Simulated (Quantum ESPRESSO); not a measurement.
# CaMn2As2: which magnetic order is lowest

A self-consistent run ends on one state, which hangs on the start. Several orders of CaMn2As2 are started in Quantum ESPRESSO and their energies compared.

Method: PBE; plane waves with GBRV 1.5 PBE potentials, no spin-orbit coupling, in Quantum ESPRESSO 7.5.

## Step 1: Starting point

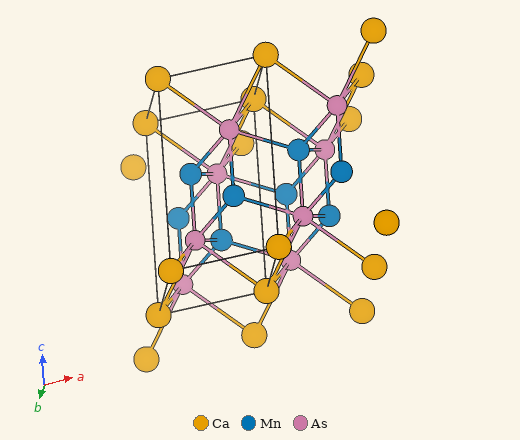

The cell as given, from a free direction (calcium orange, manganese blue, arsenic pink). 2×2×1 cells are drawn. Bonds to atoms that aren't drawn are left out. Some periodic images of atoms are drawn too.

The cell comes from Materials Project 2023-11-01, a database of computed structures, and need not be the stable phase.

## Step 2: Start 1: ferro ++

The signs are those of the starting moments on the seeded atoms, the atoms that are given a moment.

pw.in reads:

```
&CONTROL
  calculation = 'scf'
  prefix = 'pwscf'
  outdir = './tmp'
  pseudo_dir = './pseudo'
  disk_io = 'nowf'
/
&SYSTEM
  ibrav = 0
  celldm(1) = 8
  nat = 5
  ntyp = 3
  ecutwfc = 40
  ecutrho = 280
  nbnd = 38
  occupations = 'smearing'
  smearing = 'fd'
  degauss = 0.00367493
  nspin = 2
  starting_magnetization(1) = 0
  starting_magnetization(2) = 0.2333
  starting_magnetization(3) = 0
/
&ELECTRONS
  conv_thr = 1d-08
  electron_maxstep = 150
  mixing_beta = 0.3
/
ATOMIC_SPECIES
Ca     40.0780 ca_pbe_v1.uspp.F.UPF
Mn     54.9380 mn_pbe_v1.5.uspp.F.UPF
As     74.9216 as_pbe_v1.uspp.F.UPF
CELL_PARAMETERS alat
   0.9449428353769    0.0000000000000    0.0000000000000
  -0.4724714177002    0.8183445005569    0.0000000000000
   0.0000000000000    0.0000000000000    1.6524556556542
ATOMIC_POSITIONS crystal
Ca      0.0000000000    0.0000000000    0.0000000000
Mn      0.3333333300    0.6666666700    0.6158690000
Mn      0.6666666700    0.3333333300    0.3841310000
As      0.6666666700    0.3333333300    0.7290990000
As      0.3333333300    0.6666666700    0.2709010000
K_POINTS automatic
10 10 6 0 0 0
```

The run is started by

```sh
OMP_NUM_THREADS=1 mpirun -n 4 pw.x -nk 4 -in pw.in > pw.out
```

Output:

```text
Program PWSCF v.7.5 starts

     Message from routine setup:
     using ibrav=0 with symmetry is DISCOURAGED, use correct ibrav instead

     K-points division:     npool     =       4
     Subspace diagonalization in iterative solution of the eigenvalue problem:

     G-vector sticks info
     --------------------
     sticks:   dense  smooth     PW     G-vecs:    dense   smooth      PW
     Sum        1099     637    187                51725    22385    3623

     Using Slab Decomposition

     bravais-lattice index     =            0
     lattice parameter (alat)  =       8.0000  a.u.
     unit-cell volume          =     654.2466 (a.u.)^3
     number of atoms/cell      =            5
     number of atomic types    =            3
     number of electrons       =        50.00
     number of Kohn-Sham states=           38
     kinetic-energy cutoff     =      40.0000  Ry
     charge density cutoff     =     280.0000  Ry
     scf convergence threshold =      1.0E-08
     mixing beta               =       0.3000
     number of iterations used =            8  plain     mixing
     Exchange-correlation= SLA  PW   PBE  PBE
                           (   1   4   3   4   0   0   0)

     celldm(1)=   8.000000  celldm(2)=   0.000000  celldm(3)=   0.000000
     celldm(4)=   0.000000  celldm(5)=   0.000000  celldm(6)=   0.000000

     crystal axes: (cart. coord. in units of alat)
               a(1) = (   0.944943   0.000000   0.000000 )
               a(2) = (  -0.472471   0.818345   0.000000 )
               a(3) = (   0.000000   0.000000   1.652456 )

     reciprocal axes: (cart. coord. in units 2 pi/alat)
               b(1) = (  1.058265  0.610990 -0.000000 )
               b(2) = (  0.000000  1.221979  0.000000 )
               b(3) = (  0.000000 -0.000000  0.605160 )

     PseudoPot. # 1 for Ca read from file:
     ca_pbe_v1.uspp.F.UPF
     Pseudo is Ultrasoft + core correction, Zval = 10.0
     Generated by new atomic code, or converted to UPF format
     Using radial grid of  845 points,  6 beta functions with:
                l(1) =   0
                l(2) =   0
                l(3) =   1
                l(4) =   1
                l(5) =   2
                l(6) =   2
     Q(r) pseudized with  8 coefficients,  rinner =    1.500   1.500   1.500
                                                       1.500   1.500

     PseudoPot. # 2 for Mn read from file:
     mn_pbe_v1.5.uspp.F.UPF
     Pseudo is Ultrasoft + core correction, Zval = 15.0
     Generated by new atomic code, or converted to UPF format
     Using radial grid of  859 points,  6 beta functions with:
                l(1) =   0
                l(2) =   0
                l(3) =   1
                l(4) =   1
                l(5) =   2
                l(6) =   2
     Q(r) pseudized with  8 coefficients,  rinner =    0.950   0.950   0.950
                                                       0.950   0.950

     PseudoPot. # 3 for As read from file:
     as_pbe_v1.uspp.F.UPF
     Pseudo is Ultrasoft + core correction, Zval =  5.0
     Generated by new atomic code, or converted to UPF format
     Using radial grid of  875 points,  6 beta functions with:
                l(1) =   0
                l(2) =   0
                l(3) =   1
                l(4) =   1
                l(5) =   2
                l(6) =   2
     Q(r) pseudized with  8 coefficients,  rinner =    1.300   1.300   1.300
                                                       1.300   1.300

     atomic species   valence    mass     pseudopotential
     Ca               10.00    40.07800     Ca( 1.00)
     Mn               15.00    54.93800     Mn( 1.00)
     As                5.00    74.92160     As( 1.00)

     Starting magnetic structure
     atomic species   magnetization
     Ca              0.000
     Mn              0.233
     As              0.000

     12 Sym. Ops., with inversion, found

   Cartesian axes

     site n.     atom                  positions (alat units)
         1        Ca     tau(   1) = (   0.0000000   0.0000000   0.0000000  )
         2        Mn     tau(   2) = (  -0.0000000   0.5455630   1.0176962  )
         3        Mn     tau(   3) = (   0.4724714   0.2727815   0.6347594  )
         4        As     tau(   4) = (   0.4724714   0.2727815   1.2048038  )
         5        As     tau(   5) = (  -0.0000000   0.5455630   0.4476519  )

     number of k points=    72  Fermi-Dirac smearing, width (Ry)=  0.0037
                       cart. coord. in units 2pi/alat
        k(    1) = (   0.0000000   0.0000000   0.0000000), wk =   0.0016667
        k(    2) = (   0.0000000   0.0000000   0.1008600), wk =   0.0033333
        k(    3) = (   0.0000000   0.0000000   0.2017200), wk =   0.0033333
        k(    4) = (   0.0000000   0.0000000  -0.3025800), wk =   0.0016667
        k(    5) = (   0.0000000   0.1221979   0.0000000), wk =   0.0100000
        [... 67 further k-points ...]

     Dense  grid:    51725 G-vectors     FFT dimensions: (  45,  45,  72)

     Smooth grid:    22385 G-vectors     FFT dimensions: (  32,  32,  54)

     Check: negative core charge=   -0.000021
     Generating pointlists ...
     new r_m :   0.2911 (alat units)  2.3289 (a.u.) for type    1
     new r_m :   0.2351 (alat units)  1.8811 (a.u.) for type    2
     new r_m :   0.2351 (alat units)  1.8811 (a.u.) for type    3

     Initial potential from superposition of free atoms

     starting charge      48.9939, renormalised to      50.0000
     Starting wfcs are   44 randomized atomic wfcs

     Self-consistent Calculation

     iteration #  1     ecut=    40.00 Ry     beta= 0.30
     Davidson diagonalization with overlap
     ethr =  1.00E-02,  avg # of iterations =  2.8

     total energy              =    -577.77306013 Ry
     estimated scf accuracy    <       1.22488317 Ry

     total magnetization       =     5.51 Bohr mag/cell
     absolute magnetization    =     5.85 Bohr mag/cell

     iteration #  2     ecut=    40.00 Ry     beta= 0.30
     Davidson diagonalization with overlap
     ethr =  2.45E-03,  avg # of iterations =  2.2

     total energy              =    -577.87997650 Ry
     estimated scf accuracy    <       0.99819352 Ry

     total magnetization       =     5.09 Bohr mag/cell
     absolute magnetization    =     5.82 Bohr mag/cell

     iteration #  3     ecut=    40.00 Ry     beta= 0.30
     Davidson diagonalization with overlap
     ethr =  2.00E-03,  avg # of iterations =  1.2

     total energy              =    -578.02675521 Ry
     estimated scf accuracy    <       0.20944704 Ry

     total magnetization       =     5.72 Bohr mag/cell
     absolute magnetization    =     6.21 Bohr mag/cell

     [... further iterations left out ...]

     iteration # 11     ecut=    40.00 Ry     beta= 0.30
     Davidson diagonalization with overlap
     ethr =  2.35E-09,  avg # of iterations =  3.0

     total energy              =    -578.05665297 Ry
     estimated scf accuracy    <       0.00000056 Ry

     total magnetization       =     5.29 Bohr mag/cell
     absolute magnetization    =     5.91 Bohr mag/cell

     iteration # 12     ecut=    40.00 Ry     beta= 0.30
     Davidson diagonalization with overlap
     ethr =  1.12E-09,  avg # of iterations =  2.0

     total energy              =    -578.05665327 Ry
     estimated scf accuracy    <       0.00000005 Ry

     total magnetization       =     5.29 Bohr mag/cell
     absolute magnetization    =     5.91 Bohr mag/cell

     iteration # 13     ecut=    40.00 Ry     beta= 0.30
     Davidson diagonalization with overlap
     ethr =  9.82E-11,  avg # of iterations =  3.9

     total energy              =    -578.05665338 Ry
     estimated scf accuracy    <       0.00000003 Ry

     total magnetization       =     5.29 Bohr mag/cell
     absolute magnetization    =     5.91 Bohr mag/cell

     iteration # 14     ecut=    40.00 Ry     beta= 0.30
     Davidson diagonalization with overlap
     ethr =  5.14E-11,  avg # of iterations =  2.0

     Magnetic moment per site  (integrated on atomic sphere of radius R)
     atom   1 (R=0.291)  charge=  8.3978  magn= -0.0019
     atom   2 (R=0.235)  charge= 13.1005  magn=  2.5484
     atom   3 (R=0.235)  charge= 13.1005  magn=  2.5484
     atom   4 (R=0.235)  charge=  2.6791  magn= -0.0914
     atom   5 (R=0.235)  charge=  2.6791  magn= -0.0914

     End of self-consistent calculation

     Number of k-points >= 100: set verbosity='high' to print the bands.

     the Fermi energy is     9.8748 ev

!    total energy              =    -578.05665344 Ry
     estimated scf accuracy    <          2.1E-09 Ry
     smearing contrib. (-TS)   =      -0.00219125 Ry
     internal energy E=F+TS    =    -578.05446219 Ry

     The total energy is F=E-TS. E is the sum of the following terms:
     one-electron contribution =    -352.84068282 Ry
     hartree contribution      =     193.31888531 Ry
     xc contribution           =    -128.45817498 Ry
     ewald contribution        =    -290.07448969 Ry

     total magnetization       =     5.29 Bohr mag/cell
     absolute magnetization    =     5.91 Bohr mag/cell

     convergence has been achieved in  14 iterations

=------------------------------------------------------------------------------=
   JOB DONE.
=------------------------------------------------------------------------------=
```

The job ended after 63 s (4 MPI ranks of Intel Xeon 6975P-C (Granite Rapids), shared host; peak memory 0.68 GiB).

Spin moment in the atom's sphere by atom:

```tsv
atom	spin moment in the atom's sphere (μB)
Ca1	0.00
Mn2	2.55
Mn3	2.55
As4	-0.09
As5	-0.09
```

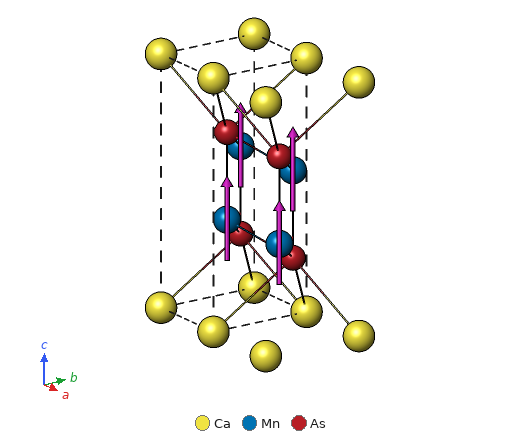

Spin moment in the atom's sphere as arrows, the longest 2.55 μB. Up and down stand for the sign. Arrows give size and sign along the axis of quantisation, drawn up and down the page. Bonds to atoms that aren't drawn are left out. 2×1×1 cells are drawn. Some periodic images of atoms are drawn too.

This step gave:

- smearing term TS: 0.02981 eV
- magnetization: 5.285 μB
- absolute magnetization: 5.908 μB
- final state: ferromagnetic

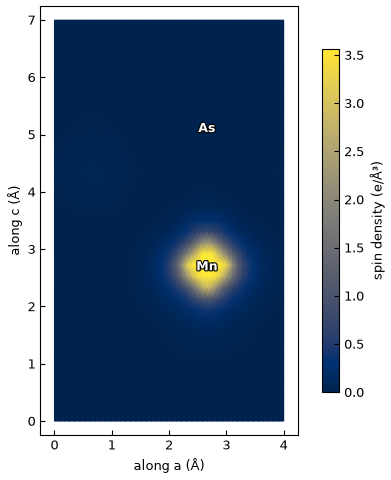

Spin density in the ac plane at fractional y = 0.333, with atoms of Mn and As within 0.2 Å of it.

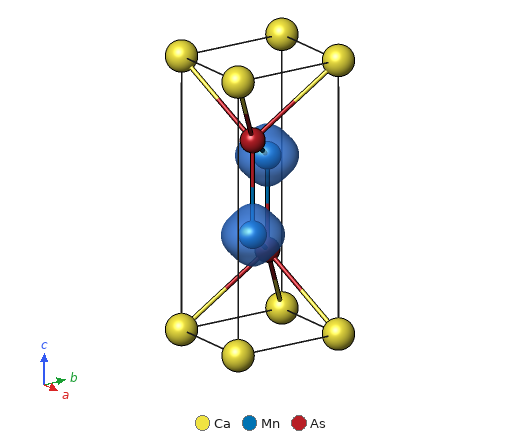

Surface of spin density = 0.3 e/Å³, which holds about 70 % of the integral of its size. Bonds to atoms that aren't drawn are left out.

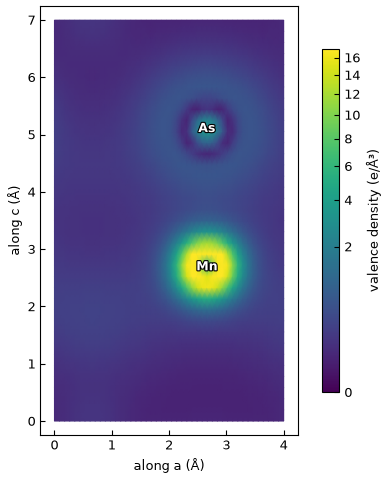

Valence density in the ac plane at fractional y = 0.333, with atoms of Mn and As within 0.2 Å of it. It is the smooth field of the valence electrons, not physical close to the nuclei. The colour scale is stretched toward low values.

(Part 1 of 2 ends here.)

[Logs and program files are shortened in this print: banners, set-up blocks, solver, clock and traceback lines can be left out without a mark of their own.]

[Logs are printed without paths, hosts, clocks, repeated set-up lines and the standing remarks that a program may print on its own settings, such as how far it seeks lower states.]

[Hosts, paths, dates, database ids (printed as entryN), source tags and the programs' standing remarks are cut or masked in the printed files.]

[Where a cell is said to come from a database of computed structures, the database is the Materials Project.]
